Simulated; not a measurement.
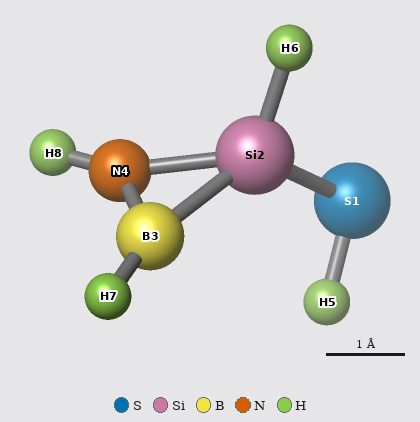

Fig. 1: The structure (ball-and-stick view, seen at a tilt; atoms are numbered from 1 in the order of the input).

Run report: BSiNH₄S, single-point calculation

BSiNH₄S, SMILES S[SiH]1BN1, computed with RHF-CCSD(T), frozen core/def2-TZVPP.

The geometry is a minimum found at another level. The geometry comes from this level: PBE0-D4/def2-TZVP.

## Input file
```yaml
crystal:
  periodic: [false, false, false]
  atoms:
    - {symbol: S, position_ang: [-1.445416, 1.832715, -0.500487]}
    - {symbol: Si, position_ang: [0.023574, 0.651010, 0.490850]}
    - {symbol: B, position_ang: [1.121018, -0.738873, -0.251098]}
    - {symbol: N, position_ang: [-0.059851, -1.092735, 0.380008]}
    - {symbol: H, position_ang: [-1.108588, 1.427414, -1.735872]}
    - {symbol: H, position_ang: [0.040537, 1.184417, 1.872713]}
    - {symbol: H, position_ang: [1.990396, -1.314126, -0.820826]}
    - {symbol: H, position_ang: [-0.561660, -1.949833, 0.564712]}
basis:
  gaussian: {orbitals: def2-TZVPP}
correlation: {method: ccsd_t}
```

Run as:
```bash
dft run in.yaml --threads 2 --pin off --events-out ev --progress --plain --max-ram 4352MiB
```

## The program's output
```
Functional definition: HF
  name "HF"
  cite "Fock, Z. Phys. 61, 126 (1930) doi:10.1007/BF01340294"
  parent pbe
  exchange = exact_x
  correlation = 0
1173 factors; integrals over basis functions are off by at most 9.4e-4 eV
mean field evaluation 1: about -20894.8921 eV, gradient 3.8e1 eV
mean field evaluation 2: about -20895.1421 eV, gradient 3.8e1 eV
mean field evaluation 4: about -20898.5962 eV, gradient 4.0e0 eV
mean field evaluation 8: about -20898.6719 eV, gradient 2.5e-1 eV
mean field evaluation 16: about -20898.6724 eV, gradient 2.4e-6 eV
mean field -20898.67235421 eV, -768.0120433883 hartree, gradient 2.4e-6 eV, S^2 0.000000; 0 other end points of the search recorded, 0 dependent functions left out
12 core orbitals not correlated: weight in the atoms' cores, before any rotation towards them, 1.000 or more for the frozen orbitals, at most 0.000 for the correlated occupied ones
reference -20898.67235421 eV, -768.0120433883 hartree; 11, 11 occupied and 179, 179 virtual orbitals, 1173 factors
second order -16.28382555 eV of doubles, -0.00000000 eV of singles
cycle   1  -16.87226974 eV  change   -5.9e-1 eV  update   9.5e-2
cycle   2  -17.33255576 eV  change   -4.6e-1 eV  update   2.9e-2
cycle   3  -17.42013445 eV  change   -8.8e-2 eV  update   1.5e-2
cycle   4  -17.40981041 eV  change    1.0e-2 eV  update   4.0e-3
cycle   5  -17.41014509 eV  change   -3.3e-4 eV  update   1.9e-3
cycle   6  -17.40999032 eV  change    1.5e-4 eV  update   5.8e-4
cycle   7  -17.40983342 eV  change    1.6e-4 eV  update   2.0e-4
cycle   8  -17.40990496 eV  change   -7.2e-5 eV  update   7.0e-5
cycle   9  -17.40991682 eV  change   -1.2e-5 eV  update   2.5e-5
perturbative correction -0.81286907 eV, -0.0298723872 hartree
Total energy: -20916.89514009 eV, -768.6817184176 hartree
```

## Results in brief

| quantity | value |
| --- | --- |
| outcome | converged |
| total energy | −20916.8951 eV |
| mean-field energy | −20898.6724 eV |
| CCSD correlation | −17.4099 eV |
| (T) correction | −0.8129 eV |
| T1 diagnostic | 0.014 |
| SCF solution under orbital rotations | stable |
| hardware | 2 threads of Arm Neoverse V1, 23 GiB of memory available, shared host |
| wall time | 70 s (CPU time 2.3 min) |
| peak memory | 2.4 GiB |
